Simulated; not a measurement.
# Dielectric function of InSe

InSe in the trigonal space group R3m, a = 4.000 Å and c = 25.320 Å. The response was computed with r²SCAN, from independent transitions between the bands, on a mesh of 10 × 10 × 10 k-points with the bands interpolated in between, with Gaussian lines of 0.17 eV full width.

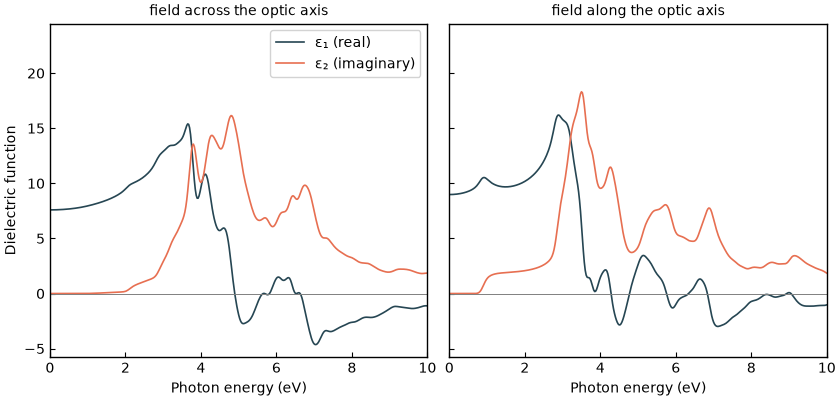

With the ions held still, the dielectric constant at zero frequency is 7.59 with the field across the optic axis; its root, 2.75, is the refractive index between the lattice vibrations and the gap. ε₂ is largest at 4.8 eV, where it reaches 16.1, with further clear peaks at 3.8, 4.3 and 6.8 eV. ε₁ first turns negative at 4.9 eV. With the field along the optic axis, ε₁ starts from 8.98 (an index of 3.00). ε₂ is largest at 3.5 eV, where it reaches 18.3, with further clear peaks at 4.3, 5.7 and 6.9 eV. ε₁ first turns negative at 4.3 eV. The smallest vertical gap is 0.87 eV.

Excitons are missing, so measured absorption is stronger near its onset. Local fields are left out too. Since r²SCAN tends to underestimate gaps, a measured spectrum probably starts at higher energy, and what the run absorbs below the true gap is an error of the functional. Spin–orbit coupling, sizeable for In, isn't included.

Cost of the run (SCF, optical response and bands, r2SCAN, InSe, 4 atoms, k-mesh 7×7×7, cutoff 500 eV, dense mesh 10×10×10): 4.1 min of wall time on 4 threads of Arm Neoverse V1, shared host.
